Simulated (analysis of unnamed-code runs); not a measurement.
# Polaron hop: hole on O in BaZrO₃

In BaZrO₃ (Pm3̄m) one electron was removed, and the hole traps itself on an O atom with the lattice distorted round it. The picture follows the energy (PBEsol+U, 80 atoms) while all atoms move in a straight line from the structure with the hole on one atom to that with it on another, 3.0 Å away, keeping the lowest state found at each point.

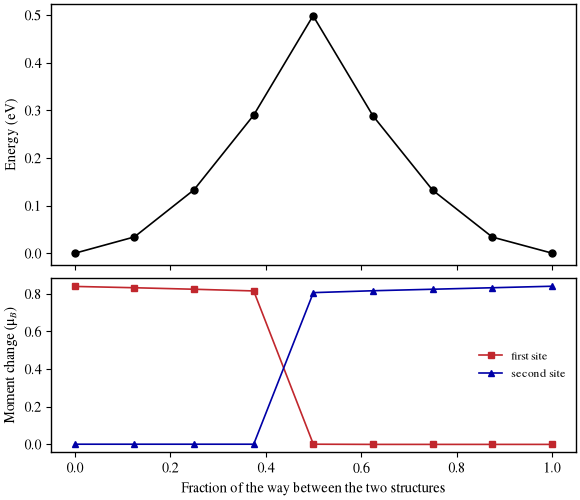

The energy rises to about 0.50 eV, where the state with the hole on the first atom crosses that with it on the second, 0.50 of the way along, and both ends are alike. At the start the hole sits on the first O atom, whose moment differs from that in the host by 0.84 μB; at the end it sits on the second. The straight line between the structures isn't the lowest path, and only a few of its points were run, so this is a rough figure for the barrier. Both the trapping and the barrier depend on the U that was chosen.

Values given without a source come from calculations.

Wall times in the study that this comes from, which may hold more runs than are used here (BaZrO3, 80 atoms, k-mesh 1×1×1, cutoff 420 eV), all on 8 threads of Arm Neoverse V1, shared host:

| run | level | charge | runs | wall time |
| --- | --- | --- | --- | --- |
| relaxation of atoms | PBEsol+U | 0 | 1 | 80 s |
| relaxation of atoms | PBEsol+U, spin-polarised | +1 | 2 | 11 to 12 min each |
| SCF, from a saved state | PBEsol+U, spin-polarised | +1 | 10 | 40 s to 5.8 min each |
| SCF | PBEsol+U, spin-polarised | +1 | 1 | 7.1 min |

Each time is that of one step. Some steps read the files of earlier runs, which need not all be listed here.
